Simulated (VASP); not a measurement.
# CaZr: energy above the lowest point against volume scale, fitted and tested on a withheld row

System: CaZr, 1 Zr and 1 Ca in the cell, space group P4/mmm. It takes the structure of a Materials Project entry for CaPb (space group 123 there), with some of its atoms replaced by other elements, volume scaled by an estimate. From the study “A VASP study of CaZr (BLYP): structure first, properties next”.

Method: BLYP; plane waves and PAW (Zr_sv, Ca_sv); invented cell (VASP 6.6.1). Settings shared by all rows: PAW datasets (Zr_sv, Ca_sv), PAW release PBE 64, 6×6×4 k-mesh, ENCUT 400 eV, ISMEAR 1, SIGMA 0.2 eV. Spin-orbit coupling is left out; it would split some degenerate bands. The k-sampling is coarse for a metal, so the Fermi level, pressures and the shape of the cell carry errors. All values are for a static lattice at zero temperature.

Computed values, one withheld:

```csv
volume scale,energy above the lowest point (meV/atom)
0.94,15.96
0.96,7.14
0.98,?
1,0.00
1.02,1.05
1.04,4.96
1.06,11.28
```

Choose a law, fit it, and give the withheld energy above the lowest point (volume scale = 0.98).

**Law.** Energy against volume follows the Birch–Murnaghan form, which is a polynomial in the Eulerian strain: third order, a cubic in t = (V/1)^(−2/3) − 1. In symbols, E = c0 + c1 t + c2 t² + c3 t³, with energy above the lowest point in meV/atom.

**Fit.** Least squares on 6 rows gives c0 = -0.0075384, c1 = 27.8684, c2 = 8432.99 and c3 = -2132.54.

```csv
volume scale,t,computed,fit,computed − fit
0.94,0.042113,15.96,15.963,-0.003
0.96,0.027588,7.14,7.135,0.005
1,0,0.00,-0.008,0.008
1.02,-0.013115,1.05,1.082,-0.032
1.04,-0.025808,4.96,4.927,0.033
1.06,-0.038101,11.28,11.291,-0.011
```

The slope vanishes at t = -0.001651, so the minimum lies at V = 1 × (1 + t)^(−3/2) = 1.002.

Shape and fractional positions are held, so this modulus can lie above that of a cell free to relax.

**Prediction.** At volume scale = 0.98, t = 0.01356, so the law predicts 1.916 meV/atom. The computed value is 1.91 meV/atom, within one unit of its last digit of the prediction. The row lies between fitted rows, so this is an interpolation. The miss is of the size of the rounding of the printed values.

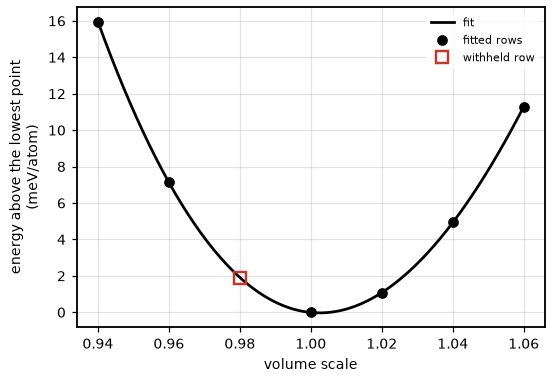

The rows, the fitted law and the withheld row.

Wall times in the study that this comes from, which may hold more runs than are used here (VASP, SCF, BLYP, CaZr, 2 atoms, k-mesh 6×6×4, cutoff 400 eV): 7 runs, 27 to 33 s each, on 1 MPI rank of AMD EPYC 7R43 (Zen 3), shared host.

[Lines on the potential files, build, host, timing and source positions are cut from VASP's logs without a mark.]

[Logs are printed without paths, hosts, clocks, repeated set-up lines and the standing remarks that a program may print on its own settings, such as how far it seeks lower states.]

[Hosts, paths, dates, database ids (printed as entryN), source tags and the programs' standing remarks are cut or masked in the printed files.]

[A measured line is paired with the nearest computed mode of its activity, which favours agreement.]

[In band tables of VASP the shares of atoms and orbitals are scaled to a sum of 1 inside the atoms' spheres.]
